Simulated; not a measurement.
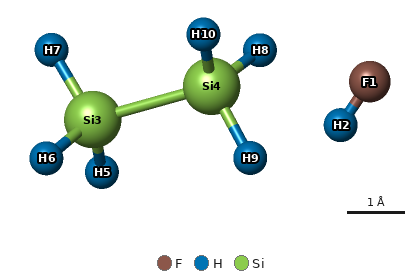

*The starting structure (ball-and-stick view, seen at a tilt; atoms are numbered from 1 in the order of the input).*

Run report: Si2H7F, geometry relaxation

- system: Si2H7F, SMILES F.[SiH3][SiH3]
- method: RKS PBE0-D4/def2-TZVP

Figures and captions count atoms from 1; the log counts them from 0 in places.

**The input**
```yaml
crystal:
  periodic: [false, false, false]
  atoms:
    - {symbol: F, position_ang: [-0.450461, 0.254891, -3.405349]}
    - {symbol: H, position_ang: [-0.093248, -0.439552, -2.885389]}
    - {symbol: Si, position_ang: [0.284605, -0.201341, 1.919058]}
    - {symbol: Si, position_ang: [-0.158644, 0.269415, -0.343553]}
    - {symbol: H, position_ang: [-0.491811, -1.413277, 2.359974]}
    - {symbol: H, position_ang: [1.753419, -0.466325, 2.115220]}
    - {symbol: H, position_ang: [-0.116194, 0.970479, 2.774804]}
    - {symbol: H, position_ang: [-1.627185, 0.483234, -0.569761]}
    - {symbol: H, position_ang: [0.281605, -0.926947, -1.163232]}
    - {symbol: H, position_ang: [0.618014, 1.469422, -0.801972]}
basis:
  gaussian: {orbitals: def2-TZVP}
hamiltonian: {xc: pbe0, dispersion: d4}
relax: {f_tol: 0.005, max_steps: 200}
```

Hardware: 4 threads of AMD EPYC, 15 GiB of memory available, shared host.

Run as:
```bash
dft run in.yaml --threads 4 --pin off --events-out ev --progress --plain --max-ram 9574MiB
```

**The program's output**
```
Functional definition: PBE0
  name "PBE0"
  cite "Adamo & Barone, J. Chem. Phys. 110, 6158 (1999) doi:10.1063/1.478522"
  cite "Perdew, Burke & Ernzerhof, Phys. Rev. Lett. 77, 3865 (1996) doi:10.1103/PhysRevLett.77.3865"
  parent pbe
  parameter a = 0.25
  parameter kappa = 0.804
  parameter beta = 0.06672455060314922
  exchange = (1 - a)*pbe_x(kappa = kappa, mu = beta*pi^2/3) + a*exact_x
  correlation = pbe_c(beta = beta)
1000 factors; their error is unknown
mean field evaluation 1: about -18576.3893 eV, gradient 3.2e1 eV
mean field evaluation 2: about -18575.3021 eV, gradient 4.5e1 eV
mean field evaluation 4: about -18577.9702 eV, gradient 7.2e-1 eV
mean field evaluation 8: about -18578.0494 eV, gradient 2.1e-1 eV
mean field -18578.04945256 eV, -682.7307247275 hartree, gradient 4.5e-5 eV, S^2 0.000000; 0 other end points of the search recorded, 0 dependent functions left out
the calculation of the forces begins
reference -18578.04948683 eV, -682.7307259868 hartree; 22, 22 occupied and 125, 125 virtual orbitals, 1000 factors
relax step   1: F+E_penalty+E_count = -18578.17868157 eV  Δ(F+E_penalty+E_count) = +0.000e0 eV  max|allowed force component| = 5.511e-1 eV/Å  Δτ_max = 0.0000 Å  (24 SCF iters, accepted)
these checks for a lower state are left out or cut short: starts, cluster_reference, orbital_swaps, neighbouring_geometries, increment
1000 factors; their error is unknown
mean field evaluation 16: about -18577.7475 eV, gradient 9.6e0 eV
mean field -18578.06070510 eV, -682.7311382506 hartree, gradient 2.6e-5 eV, S^2 0.000000; 0 other end points of the search recorded, 0 dependent functions left out
[... from here on the field's lines of each further geometry are left out, up to the last ...]
relax step   2: F+E_penalty+E_count = -18578.18855819 eV  Δ(F+E_penalty+E_count) = -9.877e-3 eV  max|allowed force component| = 1.303e0 eV/Å  Δτ_max = 0.1992 Å  (27 SCF iters, accepted)
relax step   3: F+E_penalty+E_count = -18578.18673893 eV  Δ(F+E_penalty+E_count) = +1.819e-3 eV  max|allowed force component| = 1.200e0 eV/Å  Δτ_max = 0.2000 Å  (27 SCF iters, rejected (line search))
relax step   4: F+E_penalty+E_count = -18578.22570763 eV  Δ(F+E_penalty+E_count) = -3.715e-2 eV  max|allowed force component| = 1.591e-1 eV/Å  Δτ_max = 0.0976 Å  (28 SCF iters, accepted)
relax step   5: F+E_penalty+E_count = -18578.22895548 eV  Δ(F+E_penalty+E_count) = -3.248e-3 eV  max|allowed force component| = 5.799e-2 eV/Å  Δτ_max = 0.0681 Å  (27 SCF iters, accepted)
relax step   6: F+E_penalty+E_count = -18578.23014635 eV  Δ(F+E_penalty+E_count) = -1.191e-3 eV  max|allowed force component| = 4.056e-1 eV/Å  Δτ_max = 0.0902 Å  (27 SCF iters, accepted)
relax step   7: F+E_penalty+E_count = -18578.23329318 eV  Δ(F+E_penalty+E_count) = -3.147e-3 eV  max|allowed force component| = 2.705e-1 eV/Å  Δτ_max = 0.0768 Å  (27 SCF iters, accepted)
relax step   8: F+E_penalty+E_count = -18578.23335512 eV  Δ(F+E_penalty+E_count) = -6.194e-5 eV  max|allowed force component| = 3.944e-1 eV/Å  Δτ_max = 0.0886 Å  (26 SCF iters, accepted)
relax step   9: F+E_penalty+E_count = -18578.23143219 eV  Δ(F+E_penalty+E_count) = +1.923e-3 eV  max|allowed force component| = 1.790e-1 eV/Å  Δτ_max = 0.0424 Å  (26 SCF iters, rejected (line search))
relax step  10: F+E_penalty+E_count = -18578.23548199 eV  Δ(F+E_penalty+E_count) = -2.127e-3 eV  max|allowed force component| = 3.194e-2 eV/Å  Δτ_max = 0.0204 Å  (27 SCF iters, accepted)
relax step  11: F+E_penalty+E_count = -18578.23602552 eV  Δ(F+E_penalty+E_count) = -5.435e-4 eV  max|allowed force component| = 6.069e-3 eV/Å  Δτ_max = 0.0226 Å  (27 SCF iters, accepted)
relax step  12: F+E_penalty+E_count = -18578.23624112 eV  Δ(F+E_penalty+E_count) = -2.156e-4 eV  max|allowed force component| = 6.416e-2 eV/Å  Δτ_max = 0.0578 Å  (27 SCF iters, accepted)
relax step  13: F+E_penalty+E_count = -18578.23631628 eV  Δ(F+E_penalty+E_count) = -7.516e-5 eV  max|allowed force component| = 2.100e-2 eV/Å  Δτ_max = 0.0122 Å  (28 SCF iters, accepted)
relax step  14: F+E_penalty+E_count = -18578.23632170 eV  Δ(F+E_penalty+E_count) = -5.419e-6 eV  max|allowed force component| = 1.280e-2 eV/Å  Δτ_max = 0.0097 Å  (27 SCF iters, accepted)
the calculation of the forces begins
reference -18578.11123123 eV, -682.7329950516 hartree; 22, 22 occupied and 125, 125 virtual orbitals, 1000 factors
relax step  15: F+E_penalty+E_count = -18578.23633788 eV  Δ(F+E_penalty+E_count) = -1.618e-5 eV  max|allowed force component| = 5.257e-4 eV/Å  Δτ_max = 0.0022 Å  (20 SCF iters, accepted)
1000 factors; their error is unknown
mean field evaluation 128: about -18578.1112 eV, gradient 6.0e-5 eV
```

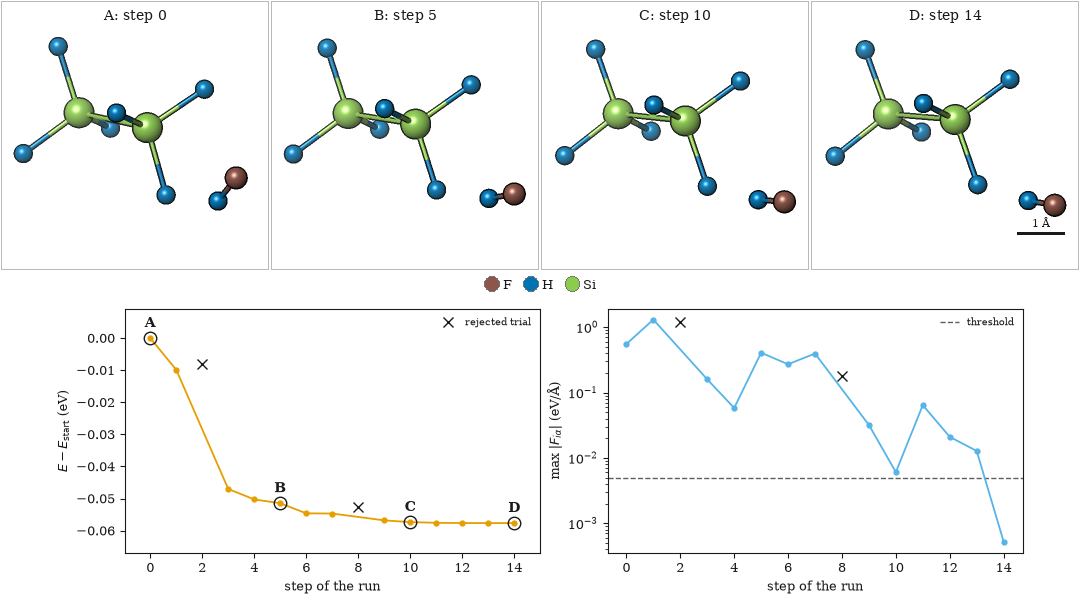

*Frames of the relaxation (ball-and-stick view, seen at a tilt) above the curves, on which the letters mark them (the first geometry is step 0 here and step 1 in the log).*

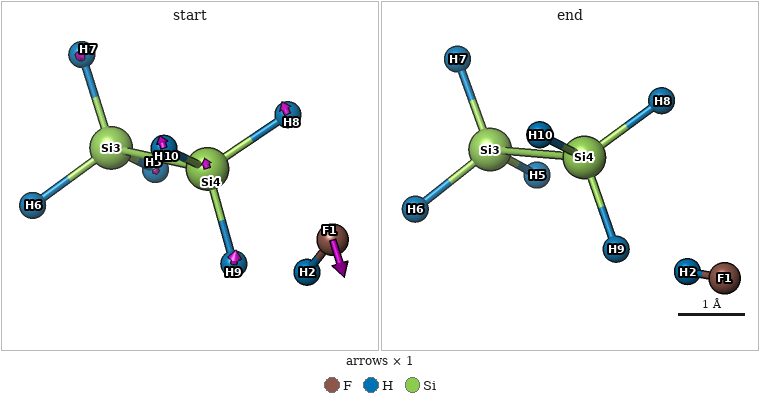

*Before (left) and after (right) the relaxation, at one scale (ball-and-stick view, seen at a tilt). The pink arrows give the displacements, at true length.*

The energy falls by 0.058 eV in 14 geometry steps. Largest force component: 0.55 eV/Å at the start, 0.00053 eV/Å at the end. The line search rejected the trial steps at points 2, 8 (counted from 0) and went back. F1 moves most after the best rigid fit: 0.62 Å. By element the largest moves are F 0.62 Å, H 0.25 Å, Si 0.18 Å. Distances before and after: Si3–H5 1.505 → 1.486 Å, Si4–H9 1.516 → 1.498 Å, Si4–H10 1.501 → 1.485 Å, Si3–Si4 2.353 → 2.338 Å. (Atoms are counted from 1 in the order of the input.)

```
mean field -18578.11119784 eV, -682.7329938246 hartree, gradient 2.0e-5 eV, S^2 0.000000; 1 other end points of the search recorded, 0 dependent functions left out
the calculation of the forces begins
reference -18578.11123123 eV, -682.7329950516 hartree; 22, 22 occupied and 125, 125 virtual orbitals, 1000 factors
Total energy: -18578.23637127 eV, -682.7375938632 hartree
Atom 0 at    -0.282357    -0.208445    -3.772268 Å, force     0.000091    -0.000077     0.000526 eV/Å
Atom 1 at    -0.105865    -0.424702    -2.889192 Å, force    -0.000044    -0.000019    -0.000504 eV/Å
Atom 2 at     0.303470    -0.239604     1.937191 Å, force    -0.000022     0.000047     0.000358 eV/Å
Atom 3 at    -0.211543     0.415925    -0.247172 Å, force    -0.000044     0.000074    -0.000036 eV/Å
Atom 4 at    -0.454743    -1.469414     2.285867 Å, force     0.000106     0.000190    -0.000033 eV/Å
Atom 5 at     1.759847    -0.513459     2.050537 Å, force    -0.000142     0.000060     0.000033 eV/Å
Atom 6 at    -0.064755     0.846251     2.883168 Å, force     0.000111    -0.000294    -0.000084 eV/Å
Atom 7 at    -1.665286     0.666085    -0.418811 Å, force    -0.000054    -0.000005    -0.000012 eV/Å
Atom 8 at     0.170074    -0.696091    -1.175601 Å, force    -0.000056    -0.000011    -0.000243 eV/Å
Atom 9 at     0.551259     1.623453    -0.653918 Å, force     0.000053     0.000036    -0.000004 eV/Å
Dipole moment:     0.070206    -0.033889     0.575258 e Å
```

**Trajectory as extended XYZ (Å, eV, eV/Å), 10 of the 15 frames kept, from step=1 to step=15**
```
10
Properties=species:S:1:pos:R:3:forces:R:3 step=1 energy=-18578.17868
F    -0.4505    0.2549   -3.4053    0.2605  -0.5377   0.2409
H    -0.0932   -0.4396   -2.8854   -0.2800   0.5511  -0.3703
Si    0.2846   -0.2013    1.9191    0.0353  -0.0409   0.1640
Si   -0.1586    0.2694   -0.3436   -0.0227   0.0508   0.0026
H    -0.4918   -1.4133    2.3600    0.1651   0.2546  -0.0928
H     1.7534   -0.4663    2.1152   -0.3098   0.0554  -0.0402
H    -0.1162    0.9705    2.7748    0.0830  -0.2462  -0.1823
H    -1.6272    0.4832   -0.5698    0.3068  -0.0491   0.0366
H     0.2816   -0.9269   -1.1632   -0.0787   0.2169   0.1574
H     0.6180    1.4694   -0.8020   -0.1594  -0.2549   0.0841
10
Properties=species:S:1:pos:R:3:forces:R:3 step=3 energy=-18578.18674 accepted=F
F    -0.3921    0.0703   -3.7425   -0.3567   0.5868  -1.2001
H    -0.1577   -0.3191   -2.9621    0.3587  -0.5949   1.1803
Si    0.2933   -0.1995    1.9940    0.0663  -0.2317  -0.2464
Si   -0.1425    0.2441   -0.2660   -0.1143   0.2504  -0.1187
H    -0.4792   -1.4026    2.3934    0.0133  -0.0170   0.0885
H     1.7468   -0.4560    2.1533    0.0197  -0.0129   0.0836
H    -0.1070    0.9556    2.8362   -0.0223   0.0377  -0.0543
H    -1.5938    0.4910   -0.4645   -0.0296   0.0257   0.0103
H     0.2235   -0.8345   -1.2446    0.0630  -0.0833   0.2550
H     0.6088    1.4507   -0.6973    0.0018   0.0393   0.0018
10
Properties=species:S:1:pos:R:3:forces:R:3 step=4 energy=-18578.22571
F    -0.4305    0.1410   -3.6497    0.0901  -0.1591   0.1427
H    -0.1103   -0.4010   -2.9670   -0.0894   0.1547  -0.1420
Si    0.2946   -0.2152    1.9588   -0.0018  -0.0014  -0.0302
Si   -0.1598    0.2863   -0.2797   -0.0065  -0.0090  -0.0685
H    -0.4737   -1.4142    2.3858    0.0019   0.0063  -0.0014
H     1.7467   -0.4743    2.1449   -0.0054   0.0039   0.0006
H    -0.1067    0.9470    2.7942    0.0051  -0.0070   0.0245
H    -1.6112    0.5126   -0.5014    0.0054   0.0049   0.0242
H     0.2506   -0.8616   -1.1531    0.0018   0.0048   0.0254
H     0.6004    1.4794   -0.7330   -0.0010   0.0019   0.0248
10
Properties=species:S:1:pos:R:3:forces:R:3 step=6 energy=-18578.23015
F    -0.3762    0.0134   -3.7173    0.1287  -0.2025   0.4056
H    -0.1265   -0.3745   -2.9054   -0.1202   0.1842  -0.3980
Si    0.2986   -0.2279    1.9456   -0.0076   0.0341   0.0451
Si   -0.1747    0.3242   -0.2775    0.0076  -0.0034   0.0468
H    -0.4677   -1.4317    2.3632    0.0033   0.0034  -0.0271
H     1.7517   -0.4882    2.1238   -0.0093  -0.0015  -0.0242
H    -0.0948    0.9171    2.8106    0.0063  -0.0167  -0.0012
H    -1.6283    0.5576   -0.4752    0.0089  -0.0005  -0.0057
H     0.2315   -0.8154   -1.1611   -0.0106   0.0115  -0.0398
H     0.5865    1.5255   -0.7069   -0.0071  -0.0087  -0.0015
10
Properties=species:S:1:pos:R:3:forces:R:3 step=7 energy=-18578.23329
F    -0.3527   -0.0482   -3.7568    0.0821  -0.1278   0.2705
H    -0.1158   -0.4075   -2.9316   -0.0781   0.1225  -0.2528
Si    0.3005   -0.2308    1.9502    0.0005   0.0131   0.0400
Si   -0.1851    0.3522   -0.2604   -0.0062   0.0135  -0.0124
H    -0.4635   -1.4423    2.3479    0.0003  -0.0006  -0.0166
H     1.7544   -0.4963    2.1094   -0.0030  -0.0014  -0.0154
H    -0.0850    0.8973    2.8395    0.0028  -0.0081  -0.0004
H    -1.6389    0.5908   -0.4498    0.0041   0.0038   0.0020
H     0.2106   -0.7718   -1.1669    0.0029  -0.0138  -0.0194
H     0.5755    1.5566   -0.6817   -0.0054  -0.0012   0.0045
10
Properties=species:S:1:pos:R:3:forces:R:3 step=9 energy=-18578.23143 accepted=F
F    -0.3069   -0.1479   -3.7279   -0.0143   0.0177  -0.0685
H    -0.1109   -0.4068   -2.8616    0.0175  -0.0246   0.0706
Si    0.3045   -0.2374    1.9459   -0.0625   0.0838  -0.1228
Si   -0.2074    0.4053   -0.2458    0.0826  -0.1790  -0.1354
H    -0.4648   -1.4652    2.2792    0.0297   0.0158   0.0384
H     1.7630   -0.5073    2.0456   -0.0240  -0.0047   0.0365
H    -0.0735    0.8660    2.8678    0.0256  -0.0464   0.0471
H    -1.6582    0.6321   -0.4621   -0.0144   0.0344   0.0476
H     0.1911   -0.7317   -1.1485   -0.0268   0.0679   0.0442
H     0.5632    1.5928   -0.6930   -0.0134   0.0350   0.0422
10
Properties=species:S:1:pos:R:3:forces:R:3 step=10 energy=-18578.23548
F    -0.3180   -0.1305   -3.7377   -0.0065   0.0099  -0.0319
H    -0.1156   -0.3902   -2.8725    0.0087  -0.0190   0.0195
Si    0.2998   -0.2324    1.9399    0.0094  -0.0136  -0.0066
Si   -0.1955    0.3776   -0.2623   -0.0032  -0.0002  -0.0026
H    -0.4619   -1.4538    2.3097    0.0000   0.0003   0.0005
H     1.7551   -0.5038    2.0721    0.0001  -0.0001   0.0033
H    -0.0762    0.8750    2.8577   -0.0008  -0.0009  -0.0062
H    -1.6489    0.6188   -0.4472   -0.0036   0.0066  -0.0024
H     0.1953   -0.7427   -1.1798   -0.0020   0.0115   0.0260
H     0.5660    1.5820   -0.6801   -0.0021   0.0055   0.0003
10
Properties=species:S:1:pos:R:3:forces:R:3 step=12 energy=-18578.23624
F    -0.2916   -0.1910   -3.7753    0.0135  -0.0162   0.0642
H    -0.1079   -0.4193   -2.8957   -0.0123   0.0142  -0.0588
Si    0.3024   -0.2376    1.9404    0.0041  -0.0013   0.0049
Si   -0.2075    0.4079   -0.2480   -0.0087   0.0088   0.0011
H    -0.4561   -1.4660    2.2937    0.0001   0.0027  -0.0012
H     1.7586   -0.5114    2.0571   -0.0011   0.0008   0.0018
H    -0.0671    0.8527    2.8813    0.0013  -0.0046  -0.0054
H    -1.6613    0.6557   -0.4229    0.0000   0.0020  -0.0001
H     0.1760   -0.7057   -1.1728    0.0029  -0.0076  -0.0086
H     0.5545    1.6148   -0.6581    0.0001   0.0013   0.0022
10
Properties=species:S:1:pos:R:3:forces:R:3 step=13 energy=-18578.23632
F    -0.2855   -0.1999   -3.7697    0.0046  -0.0069   0.0208
H    -0.1060   -0.4268   -2.8895   -0.0048   0.0077  -0.0210
Si    0.3038   -0.2392    1.9373   -0.0053   0.0011   0.0047
Si   -0.2109    0.4134   -0.2480    0.0019   0.0056   0.0003
H    -0.4551   -1.4684    2.2875    0.0014   0.0020   0.0002
H     1.7601   -0.5133    2.0534   -0.0020   0.0014  -0.0024
H    -0.0655    0.8487    2.8809    0.0019  -0.0045  -0.0023
H    -1.6645    0.6630   -0.4215    0.0007  -0.0004   0.0029
H     0.1717   -0.6984   -1.1757    0.0020  -0.0063  -0.0030
H     0.5520    1.6208   -0.6550   -0.0005   0.0004  -0.0002
10
Properties=species:S:1:pos:R:3:forces:R:3 step=15 energy=-18578.23634
F    -0.2824   -0.2084   -3.7723    0.0001  -0.0001   0.0005
H    -0.1059   -0.4247   -2.8892    0.0000   0.0000  -0.0005
Si    0.3035   -0.2396    1.9372    0.0000   0.0000   0.0004
Si   -0.2115    0.4159   -0.2472    0.0000   0.0001   0.0000
H    -0.4547   -1.4694    2.2859    0.0001   0.0002   0.0000
H     1.7598   -0.5135    2.0505   -0.0001   0.0001   0.0000
H    -0.0648    0.8463    2.8832    0.0001  -0.0003  -0.0001
H    -1.6653    0.6661   -0.4188   -0.0001   0.0000   0.0000
H     0.1701   -0.6961   -1.1756   -0.0001   0.0000  -0.0002
H     0.5513    1.6235   -0.6539    0.0001   0.0000   0.0000
```

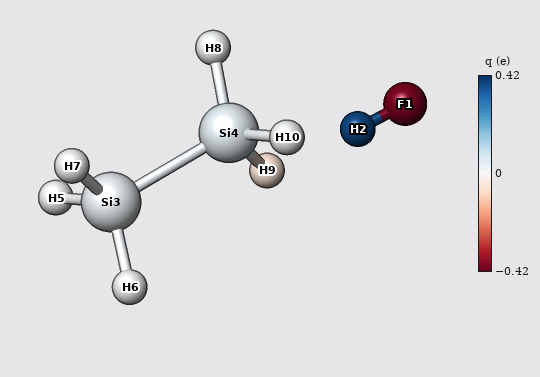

*Mulliken charges, as the colour of each atom (ball-and-stick view, seen at a tilt; atoms are numbered from 1 in the order of the input; Mulliken charges depend strongly on the basis).*

By element: F −0.40, H −0.06 to +0.38 and Si +0.02 to +0.04 e.

**Summary**

| quantity | value |
| --- | --- |
| outcome | converged |
| total energy | −18578.2364 eV |
| mean-field energy | −18578.1112 eV |
| dispersion energy | −0.1251 eV |
| SCF solution under orbital rotations | stable |
| largest force (length of the vector) at the end | 0.001 eV/Å |
| dipole moment | 2.79 D |
| wall time | 9.5 s (CPU time 33 s) |
| peak memory | 0.3 GiB |
